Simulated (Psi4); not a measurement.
# A workflow on HI (hydrogen iodide)

We compute a geometry optimisation (singlet HI, MP2/def2-SVPD), then the energy (doublet HI+, UMP2/def2-SVPD), then a structure relaxation (doublet HI+, UMP2/def2-SVPD), then a single-point energy (doublet HI−, UMP2/def2-SVPD), then a geometry optimisation (doublet HI−, UMP2/def2-SVPD) of HI. 

The calculation is run with Psi4 1.11.

**What was measured.**

From Huber and Herzberg, Constants of Diatomic Molecules, for the gas: bond length 1.60916 Å.

The runs below are set against these values where they give the same quantity.

### Step 1. Starting point

HI has 2 atoms, charge 0, and is taken as a singlet. As SMILES, `I`. The shape is that of a PBE0-D4/def2-TZVP optimisation. The run starts from this shape.

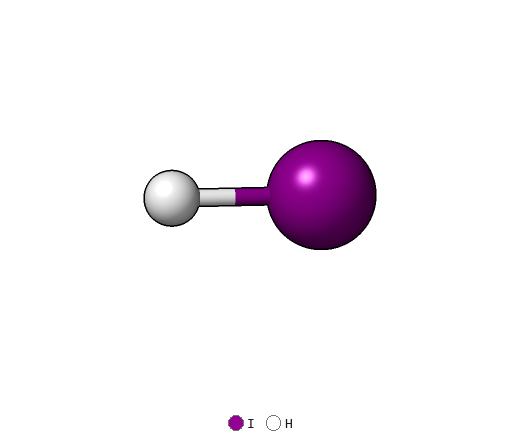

Viewed from a chosen angle; iodine purple, hydrogen white.

### Step 2. A geometry optimisation at MP2/def2-SVPD (density fitting, core potential, density fitting for correlation) (run 1)

Contents of hi.in:

```
memory 1600 MB

molecule {
  0 1
  I
  H 1 1.609958
  symmetry c1
}

set {
  basis def2-SVPD
  num_frozen_docc 4
}

E = optimize('mp2')
```

The run is started by

```console
psi4 -i hi.in -o hi.out -n 1
```

hi.out:

```text
[...]
    !!!  WARNING: ECP capability is in beta. Please check occupations closely.  !!!
[...]
  Running in c1 symmetry.
[...]
  Nuclear repulsion =    8.217251795854303
[...]
  Multiplicity = 1
[...]
  Nalpha       = 13
  Nbeta        = 13
[...]
    Number of basis functions: 43
[...]
   @DF-RHF iter   1:  -297.04978152738448   -2.66720e+00   1.32223e-02 DIIS/ADIIS
[...]
    !!!  WARNING: ECP capability is in beta. Please check occupations closely.  !!!
[...]
   @DF-RHF iter   9:  -297.23320321529008   -1.13687e-13   1.74631e-11 DIIS
[...]
    Orbital Energies [Eh]
    ---------------------
    Doubly Occupied:
       1A     -7.751643     2A     -5.607998     3A     -5.595982
       4A     -5.595982     5A     -2.304132     6A     -2.297829
       7A     -2.297829     8A     -2.285675     9A     -2.285675
      10A     -0.918570    11A     -0.534060    12A     -0.387173
      13A     -0.387173
[...]
  @DF-RHF Final Energy:  -297.23320321529008
   => Energetics <=
    Nuclear Repulsion Energy =              8.2348204297455556
    One-Electron Energy =                -534.4366060943988259
    Two-Electron Energy =                 228.9685824493631969
    Total Energy =                       -297.2332032152900183
[...]
 Multipole Moments:
 ------------------------------------------------------------------------------------
     Multipole            Electronic (a.u.)      Nuclear  (a.u.)        Total (a.u.)
 ------------------------------------------------------------------------------------
 L = 1.  Multiply by 2.5417464519 to convert [e a0] to [Debye]
 Dipole X            :         -0.0000000            0.0000000           -0.0000000
 Dipole Y            :         -0.0000000            0.0000000           -0.0000000
 Dipole Z            :         -2.1958222            2.4139724            0.2181502
 Magnitude           :                                                    0.2181502
[...]
  -Total Gradient:
     Atom            X                  Y                   Z
    ------   -----------------  -----------------  -----------------
       1        0.000000000000    -0.000000000000    -0.000007544487
       2       -0.000000000000     0.000000000000     0.000007544487
[...]
    Final optimized geometry and variables:
    Molecular point group: c1
    Full point group: C_inf_v
    Geometry (in Angstrom), charge = 0, multiplicity = 1:
    I
    H             1    1.606523
    Psi4 run time: 0:00:04.45
[...]
```

On the terminal:

```text
Optimizer: Optimization complete!
```

Wall time 6 s (1 thread of Intel Xeon Platinum 8259CL at 2.50GHz (Skylake/Cascade Lake), shared host); peak memory 0.23 GiB.

Step by step:

| step | energy from the first frame kept (eV) | largest force (eV/Å) |
| --- | --- | --- |
| 0 | 0.0000 | 0.0723 |
| 1 | -0.0001 | 0.0498 |
| 2 | -0.0001 | 0.0004 |

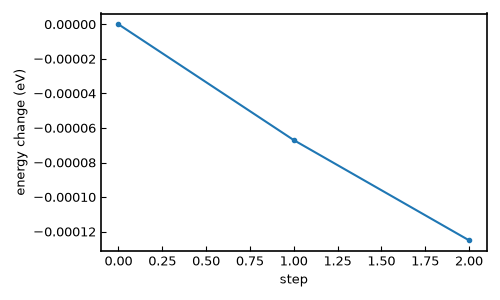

Energy along the run.

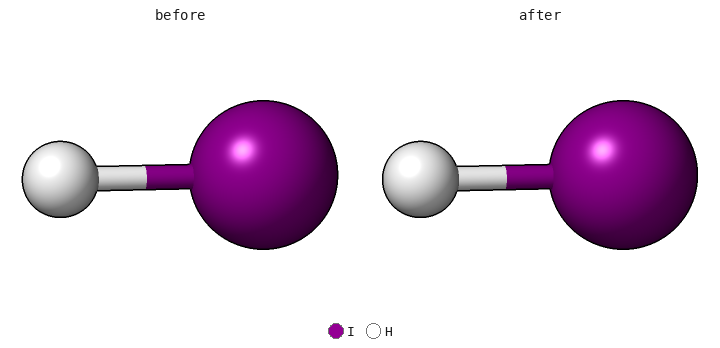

Before and after, at one scale.

After the run. Bond lengths: I1–H2 1.607 Å.

### Step 3. The doublet cation: the energy at UMP2/def2-SVPD (density fitting, core potential, density fitting for correlation) (run 2)

Contents of hi.xyz:

```xyz
2
HI
I     -0.683877     0.245792    -0.346188
H      0.681005    -0.244759     0.344734
```

Contents of job.py:

```python
import psi4

psi4.set_memory('1600 MB')
psi4.set_num_threads(1)
psi4.set_output_file('hi.out', False)

with open('hi.xyz') as f:
    atoms = ''.join(f.readlines()[2:])
m = psi4.geometry('1 2\n' + atoms + 'symmetry c1')

psi4.set_options({
    'basis': 'def2-SVPD',
    'reference': 'uhf',
    'num_frozen_docc': 4,
})

e_tot, wfn = psi4.energy('mp2', return_wfn=True)
print('E =', round(e_tot, 9))
```

The run is started by

```console
python job.py
```

hi.out:

```text
[...]
    !!!  WARNING: ECP capability is in beta. Please check occupations closely.  !!!
[...]
  Running in c1 symmetry.
[...]
  Nuclear repulsion =    8.234821230586558
[...]
  Multiplicity = 2
[...]
  Nalpha       = 13
  Nbeta        = 12
[...]
    Number of basis functions: 43
[...]
   @DF-UHF iter   1:  -296.81021264528596   -2.36420e+00   8.95861e-03 DIIS/ADIIS
[...]
   @DF-UHF iter  13:  -296.87724797899642   -1.02318e-12   4.98215e-09 DIIS
[...]
   @S^2 Observed:                7.588095649E-01
[...]
    Orbital Energies [Eh]
    ---------------------
    Alpha Occupied:
       1A     -8.094199     2A     -5.955600     3A     -5.941469
       4A     -5.928584     5A     -2.648505     6A     -2.646183
       7A     -2.633232     8A     -2.624636     9A     -2.623130
      10A     -1.262513    11A     -0.828013    12A     -0.751478
      13A     -0.691596
    Alpha Virtual:
      14A     -0.164008    15A     -0.095875    16A     -0.071596
      17A     -0.070874    18A     -0.061913    19A     -0.045934
      20A     -0.028447    21A     -0.026686    22A     -0.024872
      23A      0.088769    24A      0.142490    25A      0.166071
[...]
  @DF-UHF Final Energy:  -296.87724797899642
   => Energetics <=
    Nuclear Repulsion Energy =              8.2348212305865580
    One-Electron Energy =                -525.9144832216820760
    Two-Electron Energy =                 220.8024140120990637
    Total Energy =                       -296.8772479789964223
  UHF NO Occupations:
  HONO-2 :   11  A 1.9992723
  HONO-1 :   12  A 1.9964594
[...]
 Multipole Moments:
 ------------------------------------------------------------------------------------
     Multipole            Electronic (a.u.)      Nuclear  (a.u.)        Total (a.u.)
 ------------------------------------------------------------------------------------
 L = 1.  Multiply by 2.5417464519 to convert [e a0] to [Debye]
 Dipole X            :         -0.0000001           -0.0000000           -0.0000001
 Dipole Y            :          0.0000001            0.0000000            0.0000001
 Dipole Z            :         -1.9552480            2.4139722            0.4587242
 Magnitude           :                                                    0.4587242
[...]
```

Standard output:

```text
E = -296.987060965
```

It took 2.6 s on 1 thread of Intel Xeon Platinum 8259CL at 2.50GHz (Skylake/Cascade Lake), shared host; peak memory 0.19 GiB.

### Step 4. The doublet cation: a structure relaxation at UMP2/def2-SVPD (density fitting, core potential, density fitting for correlation) (run 3)

Contents of job.inp:

```
memory 1.6 GB

molecule {
  1 2
  I
  H 1 r2

  r2 = 1.606523
  symmetry c1
}

set {
  basis           def2-SVPD
  reference       uhf
  geom_maxiter    50
  num_frozen_docc 4
}

e, wfn = optimize("mp2", return_wfn=True)
print_variables()
```

The run is started by

```console
psi4 job.inp job.out -n 1
```

job.out:

```text
[...]
    !!!  WARNING: ECP capability is in beta. Please check occupations closely.  !!!
[...]
  Running in c1 symmetry.
[...]
  Nuclear repulsion =    8.234821578495922
[...]
  Multiplicity = 2
[...]
  Nalpha       = 13
  Nbeta        = 12
[...]
    Number of basis functions: 43
[...]
   @DF-UHF iter   1:  -296.81356222362382   -2.38002e+00   8.80991e-03 ADIIS/DIIS
[...]
	Warning: cc_lambda option is changed to TRUE
	For this residual convergence, default PCG convergence is:     1.00e-07
[...]
	DF-SCS-MP2 Total Energy (a.u.)     :  -296.98427129070507
	DF-SOS-MP2 Total Energy (a.u.)     :  -296.98287645403354
[...]
    !!!  WARNING: ECP capability is in beta. Please check occupations closely.  !!!
[...]
	Warning: cc_lambda option is changed to TRUE
	For this residual convergence, default PCG convergence is:     1.00e-07
[...]
   @DF-UHF iter  11:  -296.87731074023668    0.00000e+00   9.45415e-11 DIIS
[...]
   @S^2 Observed:                7.589719781E-01
[...]
    Orbital Energies [Eh]
    ---------------------
    Alpha Occupied:
       1A     -8.093863     2A     -5.955235     3A     -5.941124
       4A     -5.928219     5A     -2.648039     6A     -2.645830
       7A     -2.632835     8A     -2.624283     9A     -2.622682
      10A     -1.260007    11A     -0.824193    12A     -0.750963
      13A     -0.691068
    Alpha Virtual:
      14A     -0.167887    15A     -0.095288    16A     -0.071594
      17A     -0.070815    18A     -0.061836    19A     -0.045914
      20A     -0.028476    21A     -0.026421    22A     -0.024642
      23A      0.087450    24A      0.142152    25A      0.165304
[...]
  @DF-UHF Final Energy:  -296.87731074023668
   => Energetics <=
    Nuclear Repulsion Energy =              8.1293688225103757
    One-Electron Energy =                -525.7250870818658086
    Two-Electron Energy =                 220.7184075191187560
    Total Energy =                       -296.8773107402366804
  UHF NO Occupations:
  HONO-2 :   11  A 1.9991719
  HONO-1 :   12  A 1.9964788
[...]
 Multipole Moments:
 ------------------------------------------------------------------------------------
     Multipole            Electronic (a.u.)      Nuclear  (a.u.)        Total (a.u.)
 ------------------------------------------------------------------------------------
 L = 1.  Multiply by 2.5417464519 to convert [e a0] to [Debye]
 Dipole X            :         -0.0000000            0.0000000           -0.0000000
 Dipole Y            :         -0.0000000            0.0000000           -0.0000000
 Dipole Z            :         -1.9752978            2.4452857            0.4699879
 Magnitude           :                                                    0.4699879
[...]
	Warning: cc_lambda option is changed to TRUE
	For this residual convergence, default PCG convergence is:     1.00e-07
[...]
	DF-SCS-MP2 Total Energy (a.u.)     :  -296.98444683737614
	DF-SOS-MP2 Total Energy (a.u.)     :  -296.98306442320722
	DF-SCS(N)-MP2 Total Energy (a.u.)  :  -296.92756215213211
[...]
	DF-MP2 Total Energy (a.u.)         :  -296.98721166571403
[...]
    Final optimized geometry and variables:
    Molecular point group: c1
    Full point group: C_inf_v
    Geometry (in Angstrom), charge = 1, multiplicity = 2:
    I
    H             1          r2
    r2        =    1.6273625365
  Variable Map:
  ----------------------------------------------------------------------------
  "CURRENT CORRELATION ENERGY"           =>      -0.109900925477
  "CURRENT ENERGY"                       =>    -296.987211665714
  "CURRENT REFERENCE ENERGY"             =>    -296.877310740237
  "DD SOLVATION ENERGY"                  =>       0.000000000000
[...]
```

The script printed:

```text
Optimizer: Optimization complete!
```

It took 9.3 s on 1 thread of Intel Xeon Platinum 8259CL at 2.50GHz (Skylake/Cascade Lake), shared host; peak memory 0.64 GiB.

Step by step:

| step | energy from the first frame kept (eV) | largest force (eV/Å) |
| --- | --- | --- |
| 0 | 0.0000 | 0.4114 |
| 1 | -0.0027 | 0.2328 |
| 2 | -0.0041 | 0.0112 |

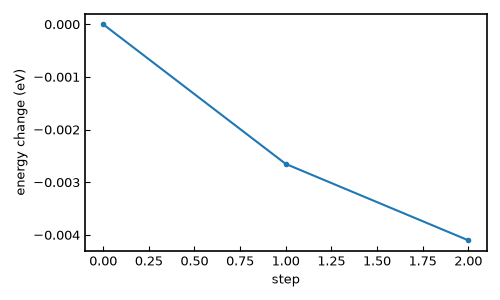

Energy along the run.

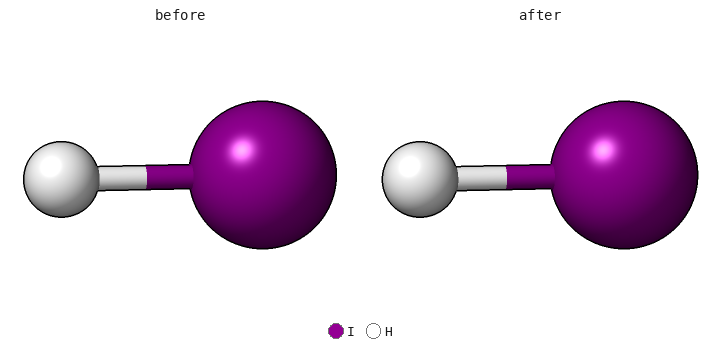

Before and after, at one scale.

After the run. Bond lengths: I1–H2 1.627 Å.

[end of part 1 of 2]
